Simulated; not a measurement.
# Bands, cutoff and cost in G0W0 for GaP (P6_3mc)

How do accuracy and time trade against each other in G0W0 on GaP (P6_3mc)?

Main program and level: unnamed code; G0W0 on r2SCAN, plane waves, PAW; PAW set soft_1.

## (1) The starting structure

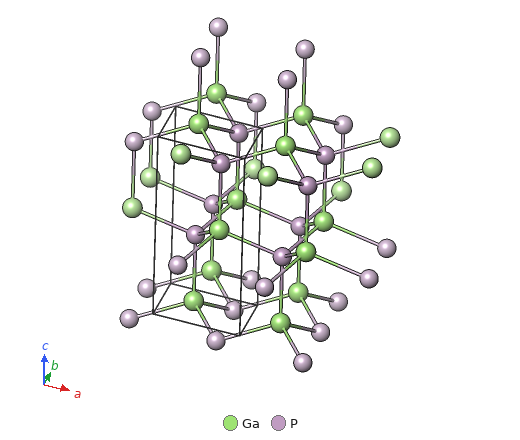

Start, viewed slightly off an axis; gallium green, phosphorus pink. 2×2×1 cells are drawn. Some periodic images of atoms are drawn too.

The cell and positions are those that the Materials Project relaxed with its own functionals (PBE, PBE+U or r2SCAN), kept fixed. This is not the form that GaP usually takes at ambient conditions.

## (2) 85 empty bands, screening to 60 eV

Now the one-shot GW correction: screening in the RPA, then the self-energy of the levels asked for. This step takes PAW set soft_1 files.

input.yaml reads:

```yaml
crystal:
  lattice:
    - [3.8417188846, 0.0, 0.0]
    - [-1.9208594423, 3.3270261483, 0.0]
    - [0.0, 0.0, 6.33293273]
  atoms:
    - { symbol: Ga, position: [0.66666667, 0.33333333, 0.50005449] }
    - { symbol: Ga, position: [0.33333333, 0.66666667, 5.449e-05] }
    - { symbol: P, position: [0.66666667, 0.33333333, 0.87394551] }
    - { symbol: P, position: [0.33333333, 0.66666667, 0.37394551] }
kpoints:
  mp_grid: { grid: [6, 6, 4] }
hamiltonian:
  xc: r2scan
  pseudopotentials: { kind: paw, paw: { folder: soft_1 } }
scf:
  occupations: { method: fixed }
gw:
  n_empty_bands: 85
  ecut_chi: 60
  qp_bands: [v2, c2]
  qp_kpoints: band_edges
  screening: { model: contour_deformation }
```

On the command line:

```console
$ dft run input.yaml --threads 3 --pin off --max-ram 92160MiB --backend cuda --events-out ev --progress --plain --runs-dir out --devices 1 --max-vram 13GiB
```

Numbers of over 12 decimals in the logs are rounded to 6 here.

What it wrote:

```text
GPUs: using 1 of 1 available (devices: 1).
Engine: dft, x86_64-unknown-linux-gnu
Pseudopotentials: kind: paw
Pseudopotential: Ga, paw, valence charge 13, recommended cutoff 500 eV (meta_gga), soft_1/Ga.paw
Pseudopotential: P, paw, valence charge 5, recommended cutoff 500 eV (meta_gga), soft_1/P.paw
Functional definition: r2SCAN
  parameter k0 = 0.174
  parameter k1 = 0.065
  parameter a1 = 4.9479
  exchange = r2scan_x(k0 = k0, k1 = k1, a1 = a1)
  correlation = r2scan_c
device memory: the entry about to start is reckoned to put 1.2 GiB on a device that reports 47.8 GiB free (of which the cap on the GPU budget leaves the run 13.0 GiB)
GPU FFT provider: cuFFT
GPU libraries: cuBLAS 13.8.2, cuFFT 12.4.0, cuSOLVER 12.3.4
Crystal: 4 atoms, lattice volume = 80.944 Å³
Basis set: ecut = 500 eV, 2033 PW (Γ), exchange–correlation on 120×120×192 points (64 copies of the dense FFT grid, shifted against one another)
Bands: 22, of which v1, the nominal top of the filled ones, is band 18 counted from 1 (17 counted from 0)
Symmetry: 12 space group operations
Space group: P63mc (ITA 186), of the structure as read, at distance tolerance 4.3e-5 Å
k-points: 21 of 144 (time reversal used)
Non-local potential: Ga, projectors of the file, l = 0: 2, l = 1: 2, l = 2: 3, l = 3: 1
Non-local potential: P, projectors of the file, l = 0: 2, l = 1: 2, l = 2: 1
PAW form: soft (Blöchl's): semilocal exchange-correlation on the pseudo side does not see the compensation charge
PAW frozen core: Ga, regenerated for the run's functional (the file was generated under x = pbe(κ = 0.804, μ = 0.219515), c = pbe(β = 0.066725))
PAW frozen core: P, regenerated for the run's functional (the file was generated under x = pbe(κ = 0.804, μ = 0.219515), c = pbe(β = 0.066725))
PAW one-centre angular grid: Ga, 590 points (default); XC on 160 Gauss nodes
PAW one-centre angular grid: P, 302 points (default); XC on 160 Gauss nodes
Initial density: superposition of atomic densities (chi_scale 0.1, normalization cell, long waves kept (reshape's long-wave potential 0.00 eV rms))
Initial wavefunctions: pseudopotential atomic-orbital guess
GPU buffer pool allocated for 43200 grid points (all kernels)
GPU transforms: local potential and band sums: pruned to the plane-wave sphere, on 30×30×48
Functional: x = r2scan, c = r2scan; τ floored in thin density (d = 2e-4 eV/Å³)
SCF iter   1: F=—  HF=-9100.929202 eV  |F-HF|=—  |Δ(HF+E_count)|=         —  Δρ=5.03e-2  dr2=1.36e0  dr2_τ=3.46e-2  ethr=3.10e-3  ⟨swp⟩=5.0  Hψ=1962  notcnv=0  defer=40
preconditioner: auto → Resta (q_TF=auto, 2.384 Å⁻¹)  ε∞=3.9  [insulator: Δε(μ)=1.815 eV  Ē_g=14.567 eV  n_scr=22 (ndim 8)  ℏωp=24.8 eV  f_vac=0.000  ε∞_Penn≈3.9]
SCF iter   2: F=—  HF=-9100.896767 eV  |F-HF|=—  |Δ(HF+E_count)|=   3.24e-2  Δρ=2.85e-2  dr2=4.44e-1  dr2_τ=2.35e-3  ethr=3.10e-3  ⟨swp⟩=2.0  Hψ=676  notcnv=0  defer=39
SCF iter   3: F=—  HF=-9100.929798 eV  |F-HF|=—  |Δ(HF+E_count)|=   3.30e-2  Δρ=3.24e-3  dr2=1.31e-2  dr2_τ=2.55e-4  ethr=1.23e-3  ⟨swp⟩=2.4  Hψ=612  notcnv=0  defer=40
SCF iter   4: F=—  HF=-9100.930553 eV  |F-HF|=—  |Δ(HF+E_count)|=   7.56e-4  Δρ=2.32e-3  dr2=2.30e-3  dr2_τ=2.34e-5  ethr=3.64e-5  ⟨swp⟩=2.9  Hψ=917  notcnv=0  defer=40
SCF iter   5: F=—  HF=-9100.929573 eV  |F-HF|=—  |Δ(HF+E_count)|=   9.80e-4  Δρ=6.18e-4  dr2=3.97e-4  dr2_τ=7.57e-6  ethr=6.39e-6  ⟨swp⟩=2.0  Hψ=884  notcnv=0  defer=40
SCF iter   6: F=—  HF=-9100.929639 eV  |F-HF|=—  |Δ(HF+E_count)|=   6.60e-5  Δρ=1.57e-4  dr2=3.31e-5  dr2_τ=2.09e-7  ethr=1.10e-6  ⟨swp⟩=2.0  Hψ=882  notcnv=0  defer=40
SCF iter   7: F=—  HF=-9100.929643 eV  |F-HF|=—  |Δ(HF+E_count)|=   4.04e-6  Δρ=3.50e-5  dr2=1.14e-6  dr2_τ=9.81e-9  ethr=9.20e-8  ⟨swp⟩=2.0  Hψ=840  notcnv=0  defer=3
SCF iter   8: F=-9100.929644 eV  HF=-9100.929644 eV  |F-HF|=2.41e-9  |Δ(HF+E_count)|=   4.87e-7  Δρ=6.25e-6  dr2=2.13e-8  dr2_τ=2.32e-10  ethr=2.78e-10  ⟨swp⟩=5.1  Hψ=2136  notcnv=0
SCF 1 converged in 8 iterations: F = -9100.929644 eV  dr2 = 2.13e-8
  greatest PAW one-centre occupation: 0.993 electrons in one spin orbital (limit 2), on the Ga atom at site 1 (counted from 0), in its partial waves of l = 2
device memory: the entry about to start is reckoned to put 1.3 GiB (of the 1.4 GiB reckoned in all, the device holds 0.1 GiB already) on a device that reports 45.7 GiB free (of which the cap on the GPU budget leaves the run 12.9 GiB)
NSCF: frozen V_eff on 21 k-points, pencils in batches of 32, up to order 88
the band table was solved once the SCF had ended and its energy, with any forces and stress, was formed, with the checks that follow a solve (2429 applications of the Hamiltonian). They found nothing against the state; the energy, forces and stress were not computed again (output.eigenvalues in the input reference)
device memory: the entry about to start is reckoned to put 2.5 GiB on a device that reports 46.5 GiB free (of which the cap on the GPU budget leaves the run 13.0 GiB)
NSCF: frozen V_eff on 21 k-points
G₀W₀ screening: q 1/21
[... further progress lines ...]
SCF converged after 8 iterations
Free energy (F): -9100.929644 eV
Harris-Foulkes:  -9100.929644 eV  (|F-HF|=2.41e-9)
Internal energy: -9100.929644 eV  (E = F + TS)
E sigma→0 (E₀):  -9100.929644 eV
Fermi energy:    6.993960 eV
--- Per-component energies (eV) ---
  E_band       = -135.480229
  E_kinetic    = 360.311108
  E_local      = -3360.319300  (includes V_loc(G=0)·N_el)
  E_nonlocal   = -117.898283
  E_hartree    = 2039.309288
  E_xc         = -251.464269
  E_vxc        = -246.251941  (∫ρ·V_xc dr)
  E_paw        = -5146.444078  (= ΣΔE_a)
  E_vpaw       = -861.715377  (= ΣTr[D̂ρ^β])
  E_aug_tail   = 0.000064  (compensation charges beyond the density's cutoff)
  E_vtau       = 11.773863  (kinetic-family band-sum trace: ∫τ·v_τ [+ j·A + Jᵃ·Aᵃ] dr)
  E_ewald      = -2622.936358
  E_core_change = -1.487815  (= ΣΔE_core)
  E_smearing   = -0.000000  (= −TS)
  E_closure    = 0.000000  (closes the sum)
  Σ components = -9100.929644   (vs F -9100.929644, Δ=0.00e0)
--- Band table (eV; the first three rows and the last of 21) ---
  k-point 0: bands = [... 14 lower, 5.6913, 6.8031, 6.9940, 6.9940, 8.7318, 9.3735, 10.9137, 10.9137]
  k-point 1: bands = [... 14 lower, 5.8454, 5.8454, 6.7527, 6.7527, 8.9390, 10.1699, 11.1353, 11.1353]
  k-point 2: bands = [... 14 lower, 6.2581, 6.2581, 6.2581, 6.2581, 9.5300, 9.5300, 11.7165, 11.7165]
  k-point 20: bands = [... 14 lower, 2.8846, 2.8846, 5.1629, 5.1629, 9.8113, 9.8113, 12.1229, 12.1229]
--- G₀W₀: contour deformation, 6 samples at zero and on the imaginary axis and 1 off it, 144 q-points, 85 empty bands' worth ---
  eigenvalues of the whole cell's RPA ε∞ on this k-mesh (on a slab, of 1 + 4πα/V) = 8.7087, 9.3731, 9.3731; static W/v taken at q = 0 is 0.108812
  bands read: the sum over 103 bands ends inside a degenerate multiplet in 8 slots, whose members it reads at an even weight; the widest, k=2: bands 101 to 104 (counted from 1) at 3/4 each
  gw.qp_kpoints: band_edges: 14 of 21 stored k-points solved, in 1 pass; an edge of the gap read off the rows below is read off those points alone
    valence top: of the k-points left out ik 4 came nearest to being solved in a further pass, in band 18 (counted from 1, as in the quasiparticle table): it holds the edge there only if its correction is more favourable than any solved in that band by at least 0.651 eV; those differ by 0.149 eV
    conduction bottom: of the k-points left out ik 4 came nearest to being solved in a further pass, in band 19 (counted from 1, as in the quasiparticle table): it holds the edge there only if its correction is more favourable than any solved in that band by at least 0.649 eV; those differ by 0.363 eV
    ik  band        ε_KS         Σx   Σc(E_QP)       V_xc       Z   E_QP_lin       E_QP  E_QP is
     0    17      6.9940   -17.2038     1.5322   -15.6137  0.7814     6.9360     6.9361  root
     0    18      6.9940   -17.2038     1.5322   -15.6137  0.7814     6.9360     6.9361  root
     0    19      8.7318    -9.2411    -3.5198   -13.2498  0.7966     9.2228     9.2207  root
     0    20      9.3735   -10.5660    -3.6871   -14.8290  0.7919     9.9526     9.9493  root
     1    17      6.7527   -17.0569     1.5985   -15.3903  0.7804     6.6845     6.6846  root
     1    18      6.7527   -17.0569     1.5985   -15.3903  0.7804     6.6845     6.6846  root
     1    19      8.9390    -9.1465    -3.5696   -13.2139  0.7959     9.4391     9.4368  root
     1    20     10.1699    -9.8389    -3.8518   -14.2887  0.7870    10.7719    10.7678  root
     2    17      6.2581   -16.8359     1.7417   -15.0048  0.7780     6.1687     6.1688  root
     2    18      6.2581   -16.8359     1.7417   -15.0048  0.7780     6.1687     6.1688  root
     2    19      9.5300    -8.9882    -3.7125   -13.2294  0.7932    10.0615    10.0587  root
     2    20      9.5300    -8.9882    -3.7125   -13.2294  0.7932    10.0615    10.0587  root
     3    17      6.4093   -16.6986     1.5775   -15.0430  0.7803     6.3312     6.3312  root
     3    18      6.6246   -17.0001     1.6398   -15.2882  0.7799     6.5524     6.5525  root
     3    19      9.5407    -8.4457    -3.6516   -12.5813  0.7931    10.0272    10.0248  root
     3    20     10.2612    -9.7068    -3.8018   -14.0802  0.7856    10.8366    10.8328  root
     5    17      5.7849   -16.5428     1.8528   -14.5805  0.7749     5.6753     5.6754  root
     5    18      5.7849   -16.5428     1.8528   -14.5805  0.7749     5.6753     5.6754  root
     5    19     10.1662    -8.2775    -3.8198   -12.5905  0.7894    10.6623    10.6594  root
     5    20     10.1662    -8.2775    -3.8198   -12.5905  0.7894    10.6623    10.6594  root
     6    17      5.3006   -15.9323     1.8281   -13.9686  0.7730     5.1648     5.1651  root
     6    18      5.9945   -16.7486     1.8402   -14.8121  0.7760     5.8982     5.8983  root
     6    19      9.0161    -7.8021    -3.5182   -11.6742  0.7984     9.3711     9.3699  root
     6    20     10.4356    -8.8673    -3.9444   -13.3565  0.7853    10.9840    10.9805  root
[...]
18    17      3.7567   -15.8100     2.4595   -13.1536  0.7515     3.5591     3.5598  root
    18    18      4.0053   -15.9489     2.4390   -13.3030  0.7547     3.7979     3.7985  root
    18    19      9.4206    -6.1174    -3.5826    -9.8657  0.8031     9.5865     9.5862  root
    18    20     12.4203    -8.8476    -4.7068   -14.2292  0.7498    13.1056    13.0950  root
    20    17      5.1629   -16.3959     2.0332   -14.2551  0.7698     5.0553     5.0554  root
    20    18      5.1629   -16.3959     2.0332   -14.2551  0.7698     5.0553     5.0554  root
    20    19      9.8113    -8.3315    -3.7419   -12.5204  0.7937    10.2604    10.2583  root
    20    20      9.8113    -8.3315    -3.7419   -12.5204  0.7937    10.2604    10.2583  root
```

Wall time 17 s (1 × NVIDIA H100 80GB HBM3 (shared by 6 runs) with 3 threads of AMD EPYC 7R13 (Zen 3), shared host); peak memory 1.3 GiB.

This step gave:

```
bands summed                                 : 103
RPA ε∞ on this mesh (eigenvalues)            : 8.709, 9.373, 9.373
plane waves in the screening matrix          : 97
q-points in the mesh                         : 144
G0W0 gap on the mesh                         : 2.153 eV
k of the valence top                         : 0, 0, 0
k of the conduction bottom                   : 0, -0.5, 0
starting gap on the mesh                     : 1.738 eV
Z at the valence top                         : 0.7814
Z at the conduction bottom                   : 0.8004
least direct G0W0 gap on the computed points : 2.285 eV
```

The gap on the mesh goes from 1.74 eV to 2.15 eV, a correction of +0.42 eV, though a band edge has moved to another state.

## (3) 241 empty bands, screening to 120 eV

Bands and screening cutoff are moved together, since each hides the error of the other.

input.yaml, as its differences from that of step 2:

```diff
@@ -18,4 +18,4 @@
 gw:
-  n_empty_bands: 85
-  ecut_chi: 60
+  n_empty_bands: 241
+  ecut_chi: 120
   qp_bands: [v2, c2]
```

What it wrote:

```text
GPUs: using 1 of 1 available (devices: 1).
[...]
GPU FFT provider: cuFFT
GPU libraries: cuBLAS 13.8.2, cuFFT 12.4.0, cuSOLVER 12.3.4
Crystal: 4 atoms, lattice volume = 80.944 Å³
Basis set: ecut = 500 eV, 2033 PW (Γ), exchange–correlation on 120×120×192 points (64 copies of the dense FFT grid, shifted against one another)
Bands: 22, of which v1, the nominal top of the filled ones, is band 18 counted from 1 (17 counted from 0)
Symmetry: 12 space group operations
[...]
k-points: 21 of 144 (time reversal used)
[...]
GPU buffer pool allocated for 43200 grid points (all kernels)
[...]
SCF iter   1: F=—  HF=-9100.929202 eV  |F-HF|=—  |Δ(HF+E_count)|=         —  Δρ=5.03e-2  dr2=1.36e0  dr2_τ=3.46e-2  ethr=3.10e-3  ⟨swp⟩=5.0  Hψ=1962  notcnv=0  defer=40
[...]
SCF iter   8: F=-9100.929644 eV  HF=-9100.929644 eV  |F-HF|=2.41e-9  |Δ(HF+E_count)|=   4.87e-7  Δρ=6.25e-6  dr2=2.13e-8  dr2_τ=2.32e-10  ethr=2.78e-10  ⟨swp⟩=5.1  Hψ=2136  notcnv=0
SCF 1 converged in 8 iterations: F = -9100.929644 eV  dr2 = 2.13e-8
[...]
NSCF: frozen V_eff on 21 k-points, pencils in batches of 32, up to order 88
[...]
NSCF: frozen V_eff on 21 k-points
G₀W₀ screening: q 1/21
[... further progress lines ...]
SCF converged after 8 iterations
Free energy (F): -9100.929644 eV
[...]
Internal energy: -9100.929644 eV  (E = F + TS)
E sigma→0 (E₀):  -9100.929644 eV
Fermi energy:    6.993960 eV
[...]
--- Band table (eV; the first three rows and the last of 21) ---
  k-point 0: bands = [... 14 lower, 5.6913, 6.8031, 6.9940, 6.9940, 8.7318, 9.3735, 10.9137, 10.9137]
  k-point 1: bands = [... 14 lower, 5.8454, 5.8454, 6.7527, 6.7527, 8.9390, 10.1699, 11.1353, 11.1353]
  k-point 2: bands = [... 14 lower, 6.2581, 6.2581, 6.2581, 6.2581, 9.5300, 9.5300, 11.7165, 11.7165]
  k-point 20: bands = [... 14 lower, 2.8846, 2.8846, 5.1629, 5.1629, 9.8113, 9.8113, 12.1229, 12.1229]
[...]
0    17      6.9940   -17.2038     1.2027   -15.6137  0.7777     6.6053     6.6066  root
     0    18      6.9940   -17.2038     1.2027   -15.6137  0.7777     6.6053     6.6066  root
     0    19      8.7318    -9.2411    -3.8232   -13.2498  0.7949     8.9176     8.9173  root
     0    20      9.3735   -10.5660    -4.0771   -14.8290  0.7895     9.5596     9.5593  root
     1    17      6.7527   -17.0569     1.2721   -15.3903  0.7770     6.3568     6.3582  root
     1    18      6.7527   -17.0569     1.2721   -15.3903  0.7770     6.3568     6.3582  root
     1    19      8.9390    -9.1465    -3.8762   -13.2139  0.7942     9.1306     9.1302  root
     1    20     10.1699    -9.8389    -4.2162   -14.2887  0.7846    10.4039    10.4033  root
[...]
20    17      5.1629   -16.3959     1.7241   -14.2551  0.7672     4.7441     4.7463  root
    20    18      5.1629   -16.3959     1.7241   -14.2551  0.7672     4.7441     4.7463  root
    20    19      9.8113    -8.3315    -4.0065   -12.5204  0.7922     9.9940     9.9937  root
    20    20      9.8113    -8.3315    -4.0065   -12.5204  0.7922     9.9940     9.9937  root
```

Elapsed: 34 s, on 1 × NVIDIA H100 80GB HBM3 (shared by 6 runs) with 3 threads; peak memory 1.6 GiB; 46 s of CPU time.

Numbers from this step:

```
bands summed                                 : 259
RPA ε∞ on this mesh (eigenvalues)            : 8.667, 9.367, 9.367
plane waves in the screening matrix          : 245
q-points in the mesh                         : 144
G0W0 gap on the mesh                         : 2.270 eV
k of the valence top                         : 0, 0, 0
k of the conduction bottom                   : 0, -0.5, 0
starting gap on the mesh                     : 1.738 eV
Z at the valence top                         : 0.7777
Z at the conduction bottom                   : 0.7993
least direct G0W0 gap on the computed points : 2.311 eV
```

Against the run with 6×6×4 mesh, 85 empty bands, screening to 60 eV, PAW set soft_1 files, the gap moves by +0.12 eV.

## (4) 519 empty bands, screening to 200 eV

input.yaml, as its differences from that of step 3:

```diff
@@ -18,4 +18,4 @@
 gw:
-  n_empty_bands: 241
-  ecut_chi: 120
+  n_empty_bands: 519
+  ecut_chi: 200.0
   qp_bands: [v2, c2]
```

What it wrote:

```text
GPUs: using 1 of 1 available (devices: 1).
[...]
GPU FFT provider: cuFFT
GPU libraries: cuBLAS 13.8.2, cuFFT 12.4.0, cuSOLVER 12.3.4
Crystal: 4 atoms, lattice volume = 80.944 Å³
Basis set: ecut = 500 eV, 2033 PW (Γ), exchange–correlation on 120×120×192 points (64 copies of the dense FFT grid, shifted against one another)
Bands: 22, of which v1, the nominal top of the filled ones, is band 18 counted from 1 (17 counted from 0)
[...]
1    20     10.1699    -9.8389    -4.3698   -14.2887  0.7842    10.2498    10.2498  root
[...]
20    17      5.1629   -16.3959     1.6001   -14.2551  0.7668     4.6185     4.6222  root
    20    18      5.1629   -16.3959     1.6001   -14.2551  0.7668     4.6185     4.6222  root
    20    19      9.8113    -8.3315    -4.1150   -12.5204  0.7919     9.8852     9.8852  root
    20    20      9.8113    -8.3315    -4.1150   -12.5204  0.7919     9.8852     9.8852  root
[key lines of the parts left out:]
SCF converged after 8 iterations
Free energy (F): -9100.929644 eV
Fermi energy:    6.993960 eV
```

It took 44 s on 1 × NVIDIA H100 80GB HBM3 (shared by 6 runs) with 3 threads; peak memory 2.5 GiB; 74 s of CPU time.

Numbers from this step:

| Quantity | Value |
| --- | --- |
| bands summed | 537 |
| RPA ε∞ on this mesh (eigenvalues) | 8.672, 9.370, 9.370 |
| plane waves in the screening matrix | 549 |
| G0W0 gap on the mesh | 2.314 eV |
| k of the valence top | 0, 0, 0 |
| k of the conduction bottom | 0, 0, 0 |
| starting gap on the mesh | 1.738 eV |
| least direct G0W0 gap on the computed points | 2.314 eV |

Against the run with 6×6×4 mesh, 241 empty bands, screening to 120 eV, PAW set soft_1 files, the gap moves by +0.04 eV.

[end of part 1 of 2]

[Paths, hosts, dates, memory and timing lines, banners, echoed tables and standing remarks are left out of the program output.]

[Logs are printed without paths, hosts, clocks, repeated set-up lines and the standing remarks that a program may print on its own settings, such as how far it seeks lower states.]

[Runs of the session that timed out or met a known fault of the program may be left out.]

[Cells called generated may have been cut or substituted from an entry of the Crystallography Open Database or the Materials Project.]

[Hosts, paths, dates, database ids (printed as entryN), source tags and the programs' standing remarks are cut or masked in the printed files.]
